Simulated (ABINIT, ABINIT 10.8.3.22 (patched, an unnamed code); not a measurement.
# A GW run on CsBH4 (F-43m) in ABINIT, with inputs changed

Aim: change inputs of a GW run on CsBH4 (F-43m) and see what moves.

Main program and level: ABINIT 10.8.3.22 (patched build); LDA and many-body steps on it, plane waves.

## Step 1: The structure

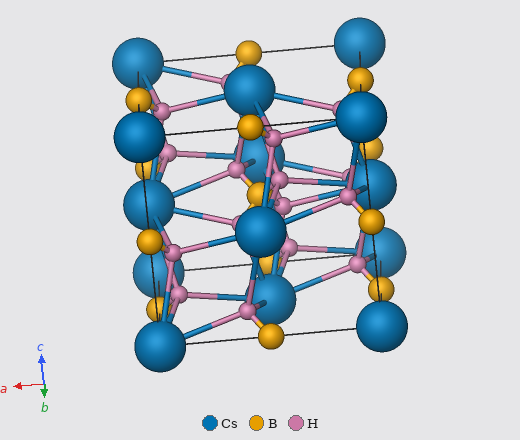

Start, viewed from a free direction; caesium blue, boron orange, hydrogen pink. This picture shows the conventional cell, with its axes. Bonds to atoms that aren't drawn are left out. Some periodic images of atoms are drawn too.

The cell and positions are those that the Materials Project relaxed with its own functionals (PBE, PBE+U or r2SCAN), kept fixed. Spin-orbit coupling is left out unless a step names it.

## Step 2: Screening, 2×2×2 mesh, 73 bands, screening to 114.3 eV

This step: ABINIT 10.8.3.22 (patched build); RPA screening on LDA, plane waves, norm-conserving pseudopotentials.

The RPA dielectric matrix is built and inverted for each q.

Contents of run.abi:

```
acell 3*1.0 Angstrom
rprim 
  0.000000000000 3.665985860000 3.665985860000
  3.665985860000 0.000000000000 3.665985860000
  3.665985860000 3.665985860000 0.000000000000
ntypat 3
znucl 55 5 1
natom 6
typat 1 2 3 3 3 3
xred 
  0.000000000000 0.000000000000 0.000000000000
  0.500000000000 0.500000000000 0.500000000000
  0.596621622500 0.596621622500 0.596621622500
  0.210135132500 0.596621622500 0.596621622500
  0.596621622500 0.596621622500 0.210135132500
  0.596621622500 0.210135132500 0.596621622500
pp_dirpath "pseudos"
pseudos "Cs.upf, B.upf, H.upf"
ecut 34
ngkpt 2 2 2
nshiftk 1
shiftk 0 0 0
kptopt 1
chksymbreak 0
istwfk *1
occopt 1
irdwfk 1
optdriver 3
nband 73
ecuteps 4.2
inclvkb 2
awtr 1
symchi 1
indata_prefix "in"
outdata_prefix "out"
tmpdata_prefix "tmp"
```

Command:

```
> abinit run.abi > log
```

What it wrote:

```text
.Version 10.8.3.22 of ABINIT. v10.8.2 released Aug 2026.

 Symmetries : space group F-4 3 m (#216); Bravais cF (face-center cubic)
[... echo of the input left out ...]
== DATASET  1 ==================================================================
-   mpi_nproc: 1, omp_nthreads: -1 (-1 if OMP is not activated)

--- !DatasetInfo
iteration_state: {dtset: 1, }
dimensions: {natom: 6, nkpt: 3, mband: 73, nsppol: 1, nspinor: 1, nspden: 1, mpw: 6346, }
cutoff_energies: {ecut:  34.0, pawecutdg:  -1.0, }
electrons: {nelect:   1.60000000E+01, charge:   0.00000000E+00, occopt:   1.00000000E+00, tsmear:   1.00000000E-02, }

 SCREENING: Calculation of the susceptibility and dielectric matrices

 Based on a program developped by R.W. Godby, V. Olevano, G. Onida, and L. Reining.
 Incorporated in ABINIT by V. Olevano, G.-M. Rignanese, and M. Torrent.
.Using double precision arithmetic ; gwpc =  8

[... cell and pseudopotentials left out ...]
--------------------------------------------------------------------------------

 ==== K-mesh for the wavefunctions ====
 Number of points in the irreducible wedge :     3
[... list of points left out ...]
 Together with 24 symmetry operations and time-reversal symmetry
 yields     8 points in the full Brillouin Zone.

 ==== Q-mesh for the screening function ====
 Number of points in the irreducible wedge :     3
[... list of points left out ...]
 Together with 24 symmetry operations and time-reversal symmetry
 yields     8 points in the full Brillouin Zone.

 setmesh: FFT mesh size selected  =    36x   36x   36
          total number of points  =        46656

 vcoul_init : cutoff-mode = AUXILIARY_FUNCTION
 q-points for optical limit:   1
     1)      0.000010    0.000020    0.000030

- screening: taking advantage of time-reversal symmetry
- Maximum band index for partially occupied states nbvw = 8
- Remaining bands to be divided among processors   nbcw = 65
- Number of bands treated by each node ~65

 Number of electrons calculated from density =   16.0000; Expected =   16.0000
 average of density, n =  0.024061
 r_s =    2.1488
 omega_plasma =   14.9629 [eV]

 calculating chi0 at frequencies [eV] :
  1    0.000000E+00    0.000000E+00
  2    0.000000E+00    1.496291E+01

--------------------------------------------------------------------------------
  q-point number  1        q = ( 0.000000, 0.000000, 0.000000) [r.l.u.]
--------------------------------------------------------------------------------
[... chi0 elements left out ...]
 For q-point:  0.000010 0.000020 0.000030
  dielectric constant =   2.3483
  dielectric constant without local fields =   2.7419

  Average fulfillment of the sum rule on Im[epsilon] for q-point    1 :     71.58  [%]
[... wings left out ...]
  q-point number  2        q = ( 0.500000, 0.000000, 0.000000) [r.l.u.]
--------------------------------------------------------------------------------
[... chi0 elements left out ...]
  Average fulfillment of the sum rule on Im[epsilon] for q-point    2 :     81.67  [%]

 [... 1 further q-points ...]
```

Wall time 9.8 s (1 MPI rank of Arm Neoverse V2, shared host); peak memory 0.32 GiB.

Numbers from this step:

```yaml
eps_infinity_with_local_fields_on_this_mesh_along_the_program_s_q_direction: 2.348
the_same_without_local_fields: 2.742
plasma_frequency: 14.96 eV
plane_waves_in_the_screening_matrix: 283
```

Local fields lower ε∞ by 14 %. On a Γ-centred mesh this coarse the value itself is usually too large, while a short band sum pulls it down.

## Step 3: Base

The self-energy is evaluated for the states that the input lists, and the levels follow from it, in one-shot runs by the linearised quasiparticle equation.

This step: G0W0 on LDA, plane waves, norm-conserving pseudopotentials.

Edit run.abi of step 2 so:

```diff
@@ -27,8 +27,17 @@
 irdwfk 1
-optdriver 3
+optdriver 4
 nband 73
+gwcalctyp 0
+ecutsigx 34
+symsigma 1
+nkptgw 2
+kptgw 
+  0.5000000000 0.5000000000 0.0000000000
+  0.0000000000 0.0000000000 0.0000000000
+bdgw 
+  7 10
+  6 12
 ecuteps 4.2
-inclvkb 2
-awtr 1
-symchi 1
+irdscr 1
+ppmodel 1
 indata_prefix "in"
```

Command:

```
> abinit run.abi > log
```

What it wrote:

```text
.Version 10.8.3.22 of ABINIT. v10.8.2 released Aug 2026.

 Symmetries : space group F-4 3 m (#216); Bravais cF (face-center cubic)
[... echo of the input left out ...]
== DATASET  1 ==================================================================
-   mpi_nproc: 1, omp_nthreads: -1 (-1 if OMP is not activated)

--- !DatasetInfo
iteration_state: {dtset: 1, }
dimensions: {natom: 6, nkpt: 3, mband: 73, nsppol: 1, nspinor: 1, nspden: 1, mpw: 6346, }
cutoff_energies: {ecut:  34.0, pawecutdg:  -1.0, }
electrons: {nelect:   1.60000000E+01, charge:   0.00000000E+00, occopt:   1.00000000E+00, tsmear:   1.00000000E-02, }

 SIGMA: Calculation of the GW corrections

 Based on a program developped by R.W. Godby, V. Olevano, G. Onida, and L. Reining.
 Incorporated in ABINIT by V. Olevano, G.-M. Rignanese, and M. Torrent.
.Using double precision arithmetic ; gwpc =  8

[... cell and pseudopotentials left out ...]
--------------------------------------------------------------------------------

 ==== K-mesh for the wavefunctions ====
 Number of points in the irreducible wedge :     3
[... list of points left out ...]
 Together with 24 symmetry operations and time-reversal symmetry
 yields     8 points in the full Brillouin Zone.

 ==== Q-mesh for screening function ====
 Number of points in the irreducible wedge :     3
[... list of points left out ...]
 Together with 24 symmetry operations and time-reversal symmetry
 yields     8 points in the full Brillouin Zone.

 vcoul_init : cutoff-mode = AUXILIARY_FUNCTION
 q-points for optical limit:   1
     1)      0.000010    0.000020    0.000030
 setmesh: FFT mesh size selected  =    54x   54x   54
          total number of points  =       157464

 Number of electrons calculated from density =   16.0000; Expected =   16.0000
 average of density, n =  0.024061
 r_s =    2.1488
 omega_plasma =   14.9629 [eV]

 === KS Band Gaps ===
  >>>> For spin  1
   Minimum direct gap =   5.2971 [eV], located at k-point      :   0.5000  0.5000  0.0000
   Fundamental gap    =   5.2971 [eV], Top of valence bands at :   0.5000  0.5000  0.0000
                                       Bottom of conduction at :   0.5000  0.5000  0.0000
 SIGMA fundamental parameters:
 PLASMON POLE MODEL  1
 number of plane-waves for SigmaX                 6231
 number of plane-waves for SigmaC and W            283
 number of plane-waves for wavefunctions          6231
 number of bands                                    73
 number of independent spin polarizations            1
 number of spinorial components                      1
 number of k-points in IBZ                           3
 number of q-points in IBZ                           3
 number of symmetry operations                      24
 number of k-points in BZ                            8
 number of q-points in BZ                            8
 number of frequencies for dSigma/dE                 9
 frequency step for dSigma/dE [eV]                0.25
 number of omega for Sigma on real axis              0
 max omega for Sigma on real axis  [eV]           0.00
 zcut for avoiding poles [eV]                     0.10

 EPSILON^-1 parameters (SCR file):
 dimension of the eps^-1 matrix on file            283
 dimension of the eps^-1 matrix used               283
 number of plane-waves for wavefunctions          6231
 number of bands                                    73
 number of q-points in IBZ                           3
 number of frequencies                               2
 number of real frequencies                          1
 number of imag frequencies                          1

 matrix elements of self-energy operator (all in [eV])

 Perturbative Calculation

--- !SelfEnergy_ee
iteration_state: {dtset: 1, }
kpoint     : [   0.500,    0.500,    0.000, ]
spin       : 1
KS_gap     :    5.297
QP_gap     :    7.998
Delta_QP_KS:    2.700
data: !SigmaeeData |
     Band     E0 <VxcDFT>   SigX SigC(E0)      Z dSigC/dE  Sig(E)    E-E0       E
        7  -1.916 -12.132 -15.856   2.153   0.810  -0.234 -13.405  -1.273  -3.190
        8  -1.916 -12.132 -15.856   2.153   0.810  -0.234 -13.405  -1.273  -3.190
        9   3.381  -6.841  -2.774  -2.426   0.870  -0.150  -5.414   1.427   4.808
       10   5.981  -7.806  -3.071  -2.757   0.861  -0.162  -6.104   1.702   7.683

--- !SelfEnergy_ee
iteration_state: {dtset: 1, }
kpoint     : [   0.000,    0.000,    0.000, ]
spin       : 1
KS_gap     :    5.702
QP_gap     :    8.466
Delta_QP_KS:    2.764
data: !SigmaeeData |
     Band     E0 <VxcDFT>   SigX SigC(E0)      Z dSigC/dE  Sig(E)    E-E0       E
        6  -1.942 -12.060 -15.855   2.199   0.809  -0.236 -13.351  -1.291  -3.233
        7  -1.942 -12.060 -15.855   2.199   0.809  -0.236 -13.351  -1.291  -3.233
        8  -1.942 -12.060 -15.855   2.199   0.809  -0.236 -13.351  -1.291  -3.233
        9   3.759  -7.386  -3.113  -2.564   0.862  -0.160  -5.913   1.473   5.232
       10   4.778  -7.622  -3.174  -2.542   0.864  -0.157  -5.974   1.648   6.426
       11   4.778  -7.622  -3.174  -2.542   0.864  -0.157  -5.974   1.648   6.426
       12   4.778  -7.622  -3.174  -2.542   0.864  -0.157  -5.974   1.648   6.426

== END DATASET(S) ==============================================================
================================================================================

 -outvars: echo values of variables after computation  --------
           etotal      0.0000000000E+00
            nband          73
             nkpt           3
          spgroup         216
 [... the other variables as echoed above ...]

 Calculation completed.
```

Wall time 12 s (1 MPI rank); peak memory 0.28 GiB.

Numbers from this step:

| Property | Result |
| --- | --- |
| G0W0 gap on the points computed | 7.998 eV |
| starting gap on the mesh | 5.297 eV |
| k of the valence top | 0.5, 0.5, 0 |
| k of the conduction bottom | 0.5, 0.5, 0 |
| Z at the valence top | 0.81 |
| Z at the conduction bottom | 0.87 |
| least direct G0W0 gap on the computed points | 7.998 eV |

The gap on the mesh goes from 5.30 eV to 8.00 eV, a correction of +2.70 eV.

(Part 1 of 2 ends here.)

[Paths, hosts, dates, memory and timing lines, banners, echoed tables and standing remarks are left out of the program output.]

[Logs are printed without paths, hosts, clocks, repeated set-up lines and the standing remarks that a program may print on its own settings, such as how far it seeks lower states.]

[Runs of the session that timed out or met a known fault of the program may be left out.]

[Hosts, paths, dates, database ids (printed as entryN), source tags and the programs' standing remarks are cut or masked in the printed files.]

[G0W0 gaps are taken among the corrected bands and points alone; a level outside them can change the order at an edge.]

[Where the unnamed code stands beside ABINIT at settings called matched, ABINIT's density can come from a denser mesh and the files from another edition; pairs whose starting gaps differed by over 0.03 eV were left out, so agreement reads better than it is.]
